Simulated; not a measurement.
# Single-point calculation of Cu

System: Cu (Fm-3m, 1 atom in the cell).
Method: DFT PBEsol, scalar-relativistic, plane waves, PAW, no spin polarisation.

The structure derives from a Materials Project entry. Figures and captions count atoms from 1; the log counts them from 0 in places.

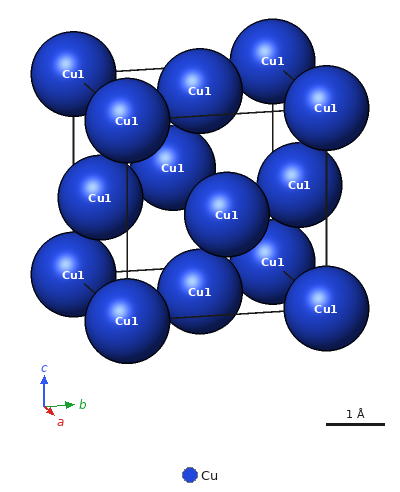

**Figure 1.** The structure (spheres-only view of the cell 4 times as large as that of the calculation, set on its symmetry axes, seen slightly off an axis; atoms are numbered from 1 in the order of the input).

## Input file
```yaml
crystal:
  lattice:
    - [0.0, 1.78871534, 1.78871534]
    - [1.78871534, 0.0, 1.78871534]
    - [1.78871534, 1.78871534, 0.0]
  atoms:
    - { symbol: Cu, position: [0.0, 0.0, 0.0] }
basis:
  ecutwfc: 420
kpoints:
  mp_grid: { grid: [8, 8, 8] }
hamiltonian:
  xc: pbesol
scf:
  occupations: { method: gaussian, width: 0.1 }
output:
  forces: true
  stress: true
  eigenvalues: true
```

Run as:
```bash
dft run input.yaml --threads 4 --pin off --max-ram 8192MiB --backend cpu --events-out ev --progress --plain --runs-dir out
```

## What the program printed
```
Engine: dft, x86_64-unknown-linux-gnu
Pseudopotentials: kind: paw
Pseudopotential: Cu, paw, valence charge 19, recommended cutoff 420 eV (normal), Cu.paw
Functional definition: PBEsol
  exchange = pbesol_x
  correlation = pbesol_c
Crystal: 1 atoms, lattice volume = 11.446 Å³
Basis set: ecut = 420 eV, 229 PW (Γ), exchange–correlation on 36×36×36 points (8 copies of the dense FFT grid, shifted against one another)
Bands: 14, of which v1, the nominal top of the filled ones, is band 10 counted from 1 (9 counted from 0)
Symmetry: 48 space group operations
Space group: Fm-3m (ITA 225), of the structure as read, at distance tolerance 2.3e-5 Å
k-points: 29 of 512
Non-local potential: Cu, projectors of the file, l = 0: 3, l = 1: 2, l = 2: 3, l = 3: 1
PAW form: soft (Blöchl's): semilocal exchange-correlation on the pseudo side does not see the compensation charge
PAW frozen core: Cu, regenerated for the run's functional, and the local potential with it (the file was generated under x = pbe(κ = 0.804, μ = 0.2195149727645171), c = pbe(β = 0.06672455060314922))
PAW one-centre angular grid: Cu, 590 points (default); XC on 64 Gauss nodes
Initial density: superposition of atomic densities (neutral atoms: chi_scale 0, normalization atom), corrected by the library's trained network
Initial wavefunctions: pseudopotential atomic-orbital guess
Functional: x = pbesol(κ = 0.804, μ = 0.12345679012345678), c = pbesol(β = 0.046)
SCF iter   1: F=—  HF=-6588.744323 eV  |F-HF|=—  |Δ(HF+E_count)|=         —  Δρ=1.94e-2  dr2=2.20e-2  ethr=1.77e-3  ⟨swp⟩=5.0  Hψ=2009  notcnv=0
preconditioner: auto → none  [insulator: Δε(μ)=0.182 eV  Ē_g=17.317 eV  σ=0.100 eV  W_gap=0.78  n_scr=0 (ndim 8)  ℏωp=36.4 eV  f_vac=0.000  D(μ)=0.82/eV (n_scr^D=14)  ε∞_Penn≈5.4]
SCF iter   2: F=—  HF=-6588.739135 eV  |F-HF|=—  |Δ(HF+E_count)|=   5.19e-3  Δρ=8.03e-4  dr2=2.90e-5  ethr=1.16e-4  ⟨swp⟩=2.7  Hψ=840  notcnv=0  defer=9
SCF iter   3: F=—  HF=-6588.739141 eV  |F-HF|=—  |Δ(HF+E_count)|=   6.23e-6  Δρ=8.81e-4  dr2=3.21e-5  ethr=1.52e-7  ⟨swp⟩=2.0  Hψ=676  notcnv=0  defer=9
SCF iter   4: F=—  HF=-6588.739164 eV  |F-HF|=—  |Δ(HF+E_count)|=   2.33e-5  Δρ=6.49e-5  dr2=1.84e-7  ethr=1.52e-7  ⟨swp⟩=1.0  Hψ=396  notcnv=0  defer=9
iter 5 did not close the SCF: its close was put off for the readings that it lacked (scf_convergence_deferred on its scf_iter line)
SCF iter   5: F=-6588.739164 eV  HF=-6588.739164 eV  |F-HF|=9.82e-11  |Δ(HF+E_count)|=   3.59e-7  Δρ=3.46e-6  dr2=6.82e-10  ethr=9.68e-10  ⟨swp⟩=2.0  Hψ=531  notcnv=0  defer=9
SCF iter   6: F=-6588.739164 eV  HF=-6588.739164 eV  |F-HF|=9.09e-13  |Δ(HF+E_count)|=  5.95e-10  Δρ=1.30e-7  dr2=5.98e-13  ethr=3.59e-12  ⟨swp⟩=2.8  Hψ=1295  notcnv=0
SCF 1 converged in 6 iterations: F = -6588.739164 eV  dr2 = 5.98e-13
  greatest PAW one-centre occupation: 1.000 electrons in one spin orbital (limit 2), on the Cu atom at site 0 (counted from 0), in its partial waves of l = 0
```

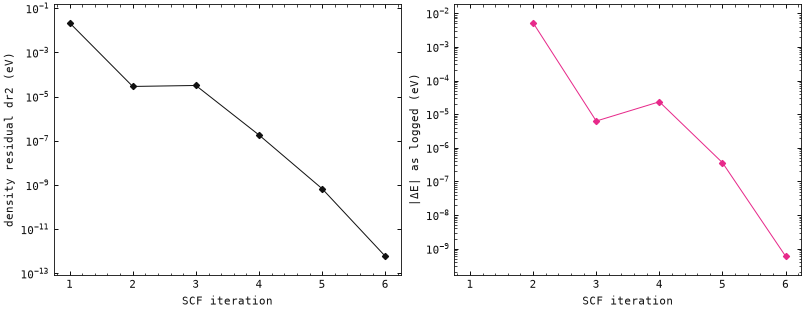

**Figure 2.** Convergence of the self-consistent field: density residual dr2 and size of the energy change against the SCF iteration. The residual falls almost steadily, with no more than small rises.

```
SCF converged after 6 iterations
Free energy (F): -6588.739164 eV
Harris-Foulkes:  -6588.739164 eV  (|F-HF|=9.09e-13)
Internal energy: -6588.735664 eV  (E = F + TS)
E sigma→0 (E₀):  -6588.737414 eV
Entropy (-TS):   -0.003500 eV (-3.500 meV/atom)
Fermi energy:    17.220425 eV
--- Per-component energies (eV) ---
  E_band       = -349.594611
  E_kinetic    = 300.522736
  E_local      = -3991.901207  (includes V_loc(G=0)·N_el)
  E_nonlocal   = 391.273871
  E_hartree    = 1757.511373
  E_xc         = -89.285934
  E_vxc        = -115.735604  (∫ρ·V_xc dr)
  E_paw        = -1625.990682  (= ΣΔE_a)
  E_vpaw       = -448.777424  (= ΣTr[D̂ρ^β])
  E_aug_tail   = 0.000241  (compensation charges beyond the density's cutoff)
  E_ewald      = -3331.072263
  E_core_change = 0.206202  (= ΣΔE_core)
  E_smearing   = -0.003500  (= −TS)
  E_closure    = 0.000000  (closes the sum)
  Σ components = -6588.739164   (vs F -6588.739164, Δ=0.00e0)
--- Forces (eV/Å), atoms counted from 1 ---
  atom   1  Cu    -0.00000000    -0.00000000     0.00000000
  max |Σ_I F_I| component: 1.64e-31 eV/Å
--- Stress (GPa, compression-positive) ---
       -0.972639       0.000000       0.000000
        0.000000      -0.972639      -0.000000
        0.000000      -0.000000      -0.972639
  P = ⅓ Tr σ = -0.9726 GPa (-9.726 kbar)
--- Band table (eV; the first three rows and the last of 29) ---
  k-point 0: bands = ["-95.0480", "-52.5030", "-52.5030", "-52.5030", "7.5786", "14.1777", "14.1777", "14.1777", "15.0641", "15.0641", "40.1064", "42.8373", "42.8373", "42.8373"]
  k-point 1: bands = ["-95.0456", "-52.5211", "-52.5057", "-52.5057", "8.1552", "14.0590", "14.2774", "14.2774", "15.0327", "15.0327", "36.3412", "40.7654", "41.6234", "41.6234"]
  k-point 2: bands = ["-95.0399", "-52.5647", "-52.5122", "-52.5122", "9.7497", "13.8958", "14.3454", "14.3454", "15.1499", "15.1499", "29.9203", "39.9992", "40.3989", "40.3989"]
  k-point 28: bands = ["-95.0265", "-52.5850", "-52.5850", "-52.5507", "12.9791", "13.6226", "13.6226", "15.0149", "15.8194", "23.5413", "23.5413", "25.7137", "26.2716", "45.8578"]
```

## Summary

| quantity | value |
| --- | --- |
| outcome | converged |
| space group (tolerance 0.01 Å) | Fm-3m (225) |
| electrons treated | 19 |
| free energy | −6588.7392 eV |
| Fermi energy | 17.220 eV |
| gap on the k-point mesh | none (metallic) |
| pressure | −0.97 GPa |
| largest force (length of the vector) | under 0.001 eV/Å |
| hardware | 4 threads of AMD EPYC (Zen 3), 189 GiB of memory available, shared host |
| wall time | 1.8 s (CPU time 1.7 s) |
| peak memory | 0.28 GiB |
